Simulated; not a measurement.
# Cost against accuracy in the optics of CrTe2 (model structure)

Settings are changed, step by step, from a base run on CrTe2 (model structure). The structure is a model built here, which may or may not match a known phase.

Main program and level: unnamed code; DFT, PBE, plane-wave PAW, default files, scalar-relativistic, independent-particle optical response without local fields.

## 1. The starting structure

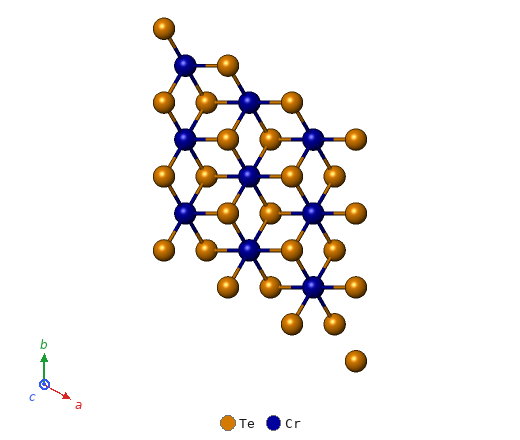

Start, viewed from above; tellurium orange, chromium blue. 3×3×1 cells are drawn. Bonds to atoms that aren't drawn are left out. Some periodic images of atoms are drawn too.

The cell holds 3 atoms: 2 Te and 1 Cr. Its edges and angles: a = 3.830 Å, b = 3.830 Å, c = 29.995 Å, α = 90.0°, β = 90.0°, γ = 120.0°. All Se replaced by Te in a single layer of CrSe2. Vacuum lies along c. The height across the vacuum is the one that the program set for its solve, not the one typed.

## 2. Relaxation

Spectra hang on bond lengths, so the cell is first brought to its minimum.

This step: DFT, PBE, plane-wave PAW, default files, scalar-relativistic, relaxation.

input.yaml reads:

```yaml
crystal:
  lattice:
    - [3.82967354, 0.0, 0.0]
    - [-1.91483677, 3.31659457, 0.0]
    - [0.0, 0.0, 18.85359552]
  atoms:
    - { symbol: Te, position: [0.0, 0.0, 0.5821473] }
    - { symbol: Te, position: [0.66666667, 0.33333333, 0.4178527] }
    - { symbol: Cr, position: [0.33333333, 0.66666667, 0.5], spin: 3.0 }
  periodic: [true, true, false]
magnetization:
  spin_polarized: true
kpoints:
  mp_grid: { grid: [8, 8, 1] }
scf:
  occupations: { method: fermi_dirac, width: 0.05 }
hamiltonian:
  xc: pbe
  pseudopotentials: { kind: paw }
output:
  forces: true
  stress: true
relax:
  f_tol: 0.02
  max_steps: 50
  cell: {}
```

The run is started by

```sh
dft run input.yaml --threads 4 --pin off --max-ram 8192MiB --backend cpu --events-out ev --progress --plain --runs-dir out
```

Numbers of over 12 decimals in the logs are rounded to 6 here.

Log:

```text
[...]
cell:  # Å, volume = 356.0795 Å³
    - [3.702398, 0, 0]
    - [-1.851199, 3.206371, 0]
    - [0, 0, 29.995088]
  atoms:
    - { symbol: Te, position: [-2.024072519119328e-18, 0, 0.369404] }
    - { symbol: Te, position: [0.666667, 0.333333, 0.259152] }
    - { symbol: Cr, position: [0.333333, 0.666667, 0.314278] }
[key lines of the parts left out:]
SCF converged after 8 iterations
Magnetization: 2.3028 μB (24.1514 up, 21.8486 down)
Free energy (F): -17338.132784 eV
Fermi energy:    -5.157598 eV
P = ½ c Tr σ = -0.0026 N/m
```

The job ended after 8.2 s (4 threads of AMD EPYC 9R45, shared host; peak memory 0.93 GiB; 28 s of CPU time).

With the open boundary the program solves in a cell lengthened to 30.0 Å along the normal; volumes below are of that cell.

Relaxation path:

```
step  energy less that of the first step (eV)  largest force component (eV/Å)  volume (Å³)
   1                                   0.0000                          0.2187       380.98
   2                                  -0.0316                          0.2522       367.70
   3                                  -0.0492                          0.0927       361.02
   4                                  -0.0527                          0.0025       355.41
   5                                  -0.0527                          0.0016       356.08
  6*                                  -0.0517                          0.0017       356.08
```

Relaxation steps marked * repeat the geometry before them on a plane-wave basis chosen anew for their cell, so energy and pressure can jump there.

Forces are held to the 12 operations that the run works with; a distortion that breaks them can't arise in this run.

```
cell as run  before  after  change
      a (Å)   3.830  3.702  -3.3 %
      b (Å)   3.830  3.702  -3.3 %
```

The atoms that moved most (Å, along periodic axes as changes of fractional coordinates times the final cell, across vacuum about the mean position):

```
atom     dx     dy      dz  length
 Te2  0.000  0.000  -0.105   0.105
 Te1  0.000  0.000   0.105   0.105
```

The relaxed structure:

```cif
data_structure
_symmetry_space_group_name_H-M 'P 1'
_symmetry_Int_Tables_number 1
_cell_length_a 3.7024
_cell_length_b 3.7024
_cell_length_c 29.9951
_cell_angle_alpha 90.000
_cell_angle_beta 90.000
_cell_angle_gamma 120.000
_cell_volume 356.08
loop_
_atom_site_label
_atom_site_type_symbol
_atom_site_fract_x
_atom_site_fract_y
_atom_site_fract_z
_atom_site_occupancy
Te1 Te 0.00000 0.00000 0.36940 1
Te2 Te 0.66667 0.33333 0.25915 1
Cr3 Cr 0.33333 0.66667 0.31428 1
```

The relaxation ends with a largest force component of 0.0017 eV/Å.

## 3. Spectrum

The spectrum is a sum over vertical transitions between filled and empty bands at the fixed density, so many empty bands are needed.

This step: DFT, PBE, plane-wave PAW, default files, scalar-relativistic, independent-particle optical response without local fields.

input.yaml, the sections that differ from step 2:

```yaml
crystal:
  lattice:
    - [3.7023979136, 0.0, 0.0]
    - [-1.8511989568, 3.2063706481, 0.0]
    - [0.0, 0.0, 18.31]
  atoms:
    - { symbol: Te, position: [0.0, 0.0, 0.5903059216] }
    - { symbol: Te, position: [0.6666666667, 0.3333333333, 0.4096940784] }
    - { symbol: Cr, position: [0.3333333333, 0.6666666667, 0.5], spin: 3.0 }
kpoints:
  mp_grid: { grid: [11, 11, 1] }
output:
  optics:
    e_range: [0, 10]
    de: 0.05
    sigma: 0.05
    drude_damping: 0.1
    nscf_kmesh: { grid: [21, 21, 1] }
    bands: { spectra_wanted_up_to: 10 }
# magnetization, scf, hamiltonian: as in step 2
# relax: removed
```

Log:

```text
[...]
Crystal: 3 atoms, lattice volume = 217.363 Å³
Basis set: ecut = 420 eV, 4237 PW (Γ)
Bands: 30, of which v1, the nominal top of the filled ones, is band 23 counted from 1 (22 counted from 0)
[...]
k-points: 16 of 121
[...]
SCF 1 converged in 12 iterations: F = -17338.145486 eV  dr2 = 1.91e-12
[...]
SCF converged after 12 iterations
Magnetization: 2.4306 μB (24.2153 up, 21.7847 down)
[...]
Free energy (F): -17338.145486 eV
[...]
Fermi energy:    0.320548 eV
[...]
(head of the table of spectra)
# intraband_term = drude
# n_periodic_directions = 2
# eps1_interband_at_0(xx yy zz xy xz yz) = 13.338660 13.338660 4.269676 -0.000000 0.000000 -0.000000
# eps1_interband_at_0_completed(xx yy zz) = 13.395506 13.395506 4.326868
# k_sum = mesh_cells
# eps2_relative_error = 0.0050
# drude_weight_relative_error = 0.0022
# eps1_interband_at_0_relative_error = 0.0174
# f_sum_interband_n_eff(xx yy zz) = 19.237251 19.237251 19.948256
# f_sum_interband_n_eff_momentum_only(xx yy zz) = 13.020832 13.020832 13.400713
# fermi_ev = 0.310697
# fermi_mp_grid = 21 21 1
# fermi_mp_shift = 0 0 0
# occupation_method = fermi_dirac
# smearing_width_ev = 5e-2
# drude_damping_ev = 1e-1
# drude_plasma_energy_squared_ev2(xx yy zz xy xz yz) = 4.489891 4.489891 0.000000 -0.000000 0.000000 0.000000
# drude_plasma_energy_ev(xx yy zz) = 2.118936 2.118936 0.000000
# f_sum_intraband_n_eff(xx yy zz) = 0.707793 0.707793 0.000000
# f_sum_n_eff(xx yy zz) = 19.945044 19.945044 19.948256 of n_electrons = 46.000000
```

It took 27 s on 4 threads; peak memory 2.3 GiB; 1.8 min of CPU time.

Numbers from this step:

- magnetization: 2.431 μB
- absolute magnetization: 3.386 μB
- site moments: -0.1409, -0.1409, 2.674 μB
- strongest absorbance peak: 6.846 eV
- peak absorbance: 16.11 %
- bands summed: 54
- spectra valid up to: 15.04 eV
- program's estimate of the k-sum error in Im epsilon: 0.5 %
- electrons in the f-sum: 19.95

The absorbance of the free sheet, E ∥ x or y has structure finer than the step of the table below, so its rows give means over 0.5 eV, whole bins alone (the curve runs from 0.3 to 10 eV). Peaks (eV: height): 1.50: 13.3, 2.05: 14.5, 2.30: 15.5, 3.25: 13.5, 3.85: 13.5, 6.85: 16.1, 7.85: 14.5.

Absorbance of the free sheet, E ∥ x or y against photon energy; means over each step:

```
photon energy (eV)  absorbance of the free sheet, E ∥ x or y (%)
               1.0                                          4.37
               1.5                                          10.1
               2.0                                          10.8
               2.5                                          11.1
               3.0                                          10.9
               3.5                                          12.1
               4.0                                          10.3
               4.5                                          9.33
               5.0                                          7.04
               5.5                                          5.82
               6.0                                          8.11
               6.5                                          8.58
               7.0                                          12.4
               7.5                                          11.9
               8.0                                          13.7
               8.5                                          13.3
               9.0                                          10.0
               9.5                                          9.52
```

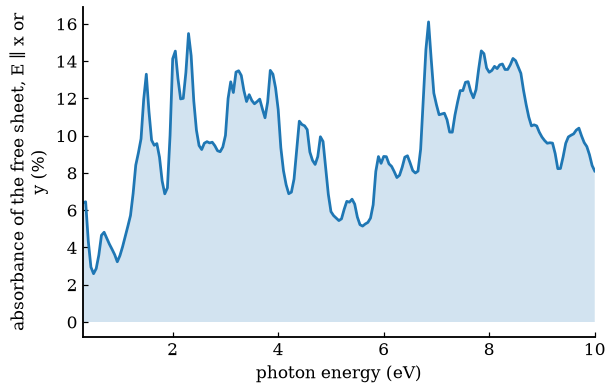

Absorbance of the free sheet, E ∥ x or y, plotted against photon energy.

## 4. Spin-orbit coupling

Spin-orbit coupling splits p, d and f bands, most on heavy atoms, and doubles the states to solve for.

This step: DFT, PBE, plane-wave PAW, default files, with spin-orbit coupling, independent-particle optical response without local fields.

input.yaml, the sections that differ from step 3:

```yaml
crystal:
  lattice:
    - [3.7023979136, 0.0, 0.0]
    - [-1.8511989568, 3.2063706481, 0.0]
    - [0.0, 0.0, 18.31]
  atoms:
    - { symbol: Te, position: [0.0, 0.0, 0.5903059216] }
    - { symbol: Te, position: [0.6666666667, 0.3333333333, 0.4096940784] }
    - { symbol: Cr, position: [0.3333333333, 0.6666666667, 0.5], spin: 3.0, spin_axis: [0.0, 0.0, 1.0] }
magnetization:
  noncollinear: true
  spin_orbit: true
hamiltonian:
  xc: pbe
  pseudopotentials: { kind: paw_fr }
# kpoints, scf, output: as in step 3
```

Log:

```text
Warning: scf.convergence.dr2_threshold = 1e-7 eV is looser than 1e-11 eV, the default for `output.optics` on PAW and all-electron files: empty levels that such a close leaves unsettled move lines of the spectra; set scf.convergence.dr2_threshold to the tightest value that every SCF of the run reaches
[...]
Crystal: 3 atoms, lattice volume = 217.363 Å³
Basis set: ecut = 420 eV, 4237 PW (Γ)
Bands: 56, of which v1, the nominal top of the filled ones, is band 46 counted from 1 (45 counted from 0)
[...]
k-points: 16 of 121 (time reversal used)
[...]
SCF 1 converged in 14 iterations: F = -17343.712031 eV  dr2 = 4.90e-9
[...]
SCF converged after 14 iterations
Magnetization: |M| = 2.4607 μB,  M = (+0.0000, -0.0000, +2.4607) μB
[...]
Free energy (F): -17343.712031 eV
[...]
Fermi energy:    0.370840 eV
[...]
(head of the table of spectra)
# intraband_term = drude
# n_periodic_directions = 2
[...]
# eps1_interband_at_0_completed(xx yy zz) = 26.415075 26.415075 4.336254
# k_sum = mesh_cells
# eps2_relative_error = 0.0042
# drude_weight_relative_error = 0.0050
# eps1_interband_at_0_relative_error = 0.0126
# f_sum_interband_n_eff(xx yy zz) = 18.904404 18.904404 19.551517
# f_sum_interband_n_eff_momentum_only(xx yy zz) = 12.875538 12.875538 13.235477
# fermi_ev = 0.365415
# fermi_mp_grid = 21 21 1
# fermi_mp_shift = 0 0 0
# occupation_method = fermi_dirac
# smearing_width_ev = 5e-2
# drude_damping_ev = 1e-1
[...]
# drude_plasma_energy_ev(xx yy zz) = 2.035777 2.035777 0.000000
# f_sum_intraband_n_eff(xx yy zz) = 0.653327 0.653327 0.000000
# f_sum_n_eff(xx yy zz) = 19.557731 19.557731 19.551517 of n_electrons = 46.000000
```

It took 2.5 min on 4 threads; peak memory 3.4 GiB; 8.9 min of CPU time.

This step gave:

| Quantity | Value |
| --- | --- |
| magnetization | 2.461 μB |
| absolute magnetization | 3.391 μB |
| strongest absorbance peak | 2.058 eV |
| peak absorbance | 14.57 % |
| bands summed | 104 |
| spectra valid up to | 13.71 eV |
| program's estimate of the k-sum error in Im epsilon | 0.42 % |
| electrons in the f-sum | 19.56 |

The absorbance of the free sheet has structure finer than the step of the table below, so its rows give means over 0.5 eV, whole bins alone (the curve runs from 0.3 to 10 eV). Peaks (eV: height): base run 1.50: 13.3, 2.05: 14.5, 2.30: 15.5, 3.25: 13.5, 3.85: 13.5, 6.85: 16.1, 7.85: 14.5; spin-orbit coupling 1.45: 14.2, 2.05: 14.5, 2.30: 13.9, 3.30: 13.4, 3.90: 13.2, 6.80: 14.3, 8.20: 13.9.

The runs together. The absorbance of the free sheet by photon energy; means over each step:

```
photon energy (eV)  base run (%)  spin-orbit coupling (%)
               1.0          4.37                     4.22
               1.5          10.1                     10.3
               2.0          10.8                     10.2
               2.5          11.1                     10.6
               3.0          10.9                     10.9
               3.5          12.1                     11.8
               4.0          10.3                     10.9
               4.5          9.33                     8.86
               5.0          7.04                     7.52
               5.5          5.82                     5.64
               6.0          8.11                     8.19
               6.5          8.58                     8.92
               7.0          12.4                     12.0
               7.5          11.9                     11.9
               8.0          13.7                     13.4
               8.5          13.3                     13.1
               9.0          10.0                     10.2
               9.5          9.52                     9.60
```

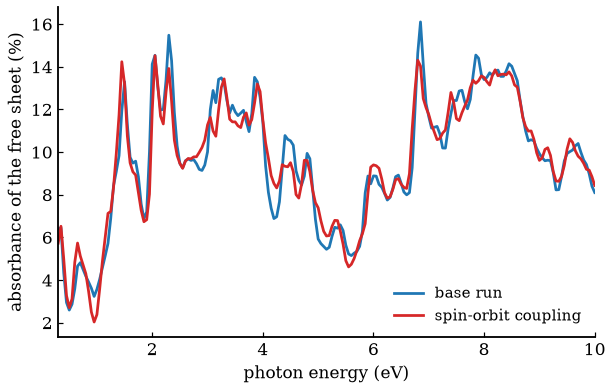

Absorbance of the free sheet against photon energy.

The strongest peak, at 6.85 eV before, now lies at 2.06 eV (another peak of like height takes the lead), at 5.6 times the base run's time.

## 5. Settings drawn wide

A setting or two is moved away from the usual value to see whether the spectrum cares.

This step: DFT, PBE, plane-wave PAW, default files, scalar-relativistic, independent-particle optical response without local fields.

input.yaml, the sections that differ from step 4:

```yaml
crystal:
  lattice:
    - [3.7023979136, 0.0, 0.0]
    - [-1.8511989568, 3.2063706481, 0.0]
    - [0.0, 0.0, 18.31]
  atoms:
    - { symbol: Te, position: [0.0, 0.0, 0.5903059216] }
    - { symbol: Te, position: [0.6666666667, 0.3333333333, 0.4096940784] }
    - { symbol: Cr, position: [0.3333333333, 0.6666666667, 0.5], spin: 3.0 }
magnetization:
  spin_polarized: true
kpoints:
  mp_grid: { grid: [6, 6, 1] }
hamiltonian:
  xc: pbe
  pseudopotentials: { kind: paw }
# scf, output: as in step 4
```

Log:

```text
[...]
Crystal: 3 atoms, lattice volume = 217.363 Å³
Basis set: ecut = 420 eV, 4237 PW (Γ)
Bands: 30, of which v1, the nominal top of the filled ones, is band 23 counted from 1 (22 counted from 0)
Symmetry: 12 space group operations
[...]
k-points: 7 of 36
[...]
Starting moments: Σ|m| = 3 μB on 1 of 3 sites
[...]
SCF iter   1: F=—  HF=-17338.822761 eV  |F-HF|=—  |Δ(HF+E_count)|=         —  Δρ=3.02e-2 (↑3.02e-2 ↓1.65e-2)  dr2=4.63e0  dr2_m=2.09e-1  M=2.144 μB ∫|m|=2.761 μB  β_m=0.30  ethr=3.10e-3  ⟨swp⟩=8.4  Hψ=2033  notcnv=0
[...]
SCF iter  13: F=-17338.157692 eV  HF=-17338.157692 eV  |F-HF|=8.00e-11  |Δ(HF+E_count)|=  9.46e-11  Δρ=1.81e-8 (↑1.81e-8 ↓1.72e-8)  dr2=1.28e-13  dr2_m=5.92e-13  M=2.444 μB ∫|m|=3.420 μB  ethr=1.00e-12  ⟨swp⟩=8.9  Hψ=1479  notcnv=0
SCF 1 converged in 13 iterations: F = -17338.157692 eV  dr2 = 1.28e-13
[...]
NSCF: frozen V_eff on 48 k-points
WARN: output.optics: on 10 of the rows wanted, those up to 10.000 eV, the energy-loss function is not bounded in the bands left out, and is left empty along some axis. In full: what the bands over the 52 summed would add to eps1, eps2 and the energy-loss function is held between a lower and an upper bound (10 Lanczos steps). eps1, eps2 and their loss function (loss_summed_bands) are given on every row as the summed b [...]
SCF converged after 13 iterations
Magnetization: 2.4443 μB (24.2221 up, 21.7779 down)
Absolute magnetization: 3.4247 μB (∫|ρ↑−ρ↓|, with the PAW one-centre terms)
[...]
Per-site moments (μB) at R_I (Å): [(-0.145438, 1.114767), (-0.145438, 1.114767), (2.698059, 1.114767)]
Free energy (F): -17338.157692 eV
[...]
Internal energy: -17338.148883 eV  (E = F + TS)
E sigma→0 (E₀):  -17338.153287 eV
Entropy (-TS):   -0.008810 eV (-2.937 meV/atom)
Fermi energy:    0.320970 eV
[...]
--- Band table (eV; the first three rows and the last of 14) ---
  k-point 0 ↑: bands = [... 19 lower, -0.7521, -0.7521, -0.7083, -0.5436, 1.8750, 1.8750, 3.3991, 3.3991, ... 3 higher]
  k-point 1 ↑: bands = [... 19 lower, -1.3171, -0.9298, -0.6989, -0.2388, 0.7001, 1.4964, 2.0371, 3.0778, ... 3 higher]
  k-point 2 ↑: bands = [... 19 lower, -1.6639, -0.9802, -0.8765, -0.7524, 0.1364, 0.5871, 2.0652, 2.8311, ... 3 higher]
  k-point 6 ↓: bands = [... 19 lower, -2.3677, -1.2158, -1.2158, 2.3663, 2.5463, 2.5463, 3.0036, 3.0036, ... 3 higher]
```

Elapsed: 27 s, on 4 threads; peak memory 2.3 GiB; 1.7 min of CPU time.

The column dr2 measures how far the density is from self-consistency, as an energy; F and HF (Harris–Foulkes) agree once it is small.

The run finished with changed settings (kpoints.mp_grid.grid = [6, 6, 1]); it serves as a test.

The strongest peak stays at 6.85 eV, at about the same cost.

The absorbance of the free sheet has structure finer than the step of the table below, so its rows give means over 0.5 eV, whole bins alone (the curve runs from 0.3 to 10 eV). Peaks (eV: height): sound run 1.50: 13.3, 2.05: 14.5, 2.30: 15.5, 3.25: 13.5, 3.85: 13.5, 6.85: 16.1, 7.85: 14.5; this run 1.50: 13.1, 2.05: 14.5, 2.30: 15.4, 3.25: 13.5, 3.90: 13.3, 6.85: 16.0, 7.85: 14.5.

The runs together. Absorbance of the free sheet against photon energy; means over each step:

```
photon energy (eV)  sound run (%)  this run (%)
               1.0           4.37          4.37
               1.5           10.1          9.96
               2.0           10.8          10.9
               2.5           11.1          11.0
               3.0           10.9          10.8
               3.5           12.1          12.1
               4.0           10.3          10.4
               4.5           9.33          9.31
               5.0           7.04          7.11
               5.5           5.82          5.82
               6.0           8.11          8.12
               6.5           8.58          8.58
               7.0           12.4          12.5
               7.5           11.9          12.0
               8.0           13.7          13.7
               8.5           13.3          13.3
               9.0           10.0          10.0
               9.5           9.52          9.52
```

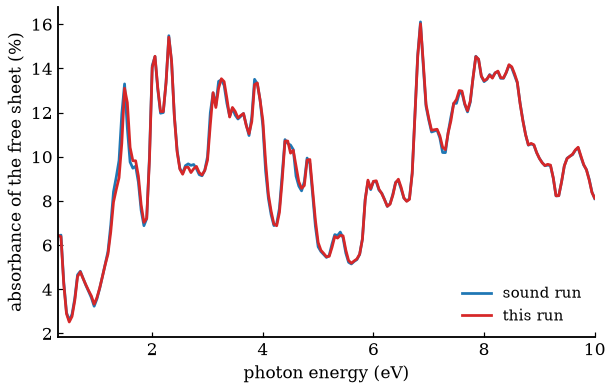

Absorbance of the free sheet against photon energy.

[end of part 1 of 2]

[Logs are printed without paths, hosts, clocks, repeated set-up lines and the standing remarks that a program may print on its own settings, such as how far it seeks lower states.]

[Hosts, paths, dates, database ids (printed as entryN), source tags and the programs' standing remarks are cut or masked in the printed files.]
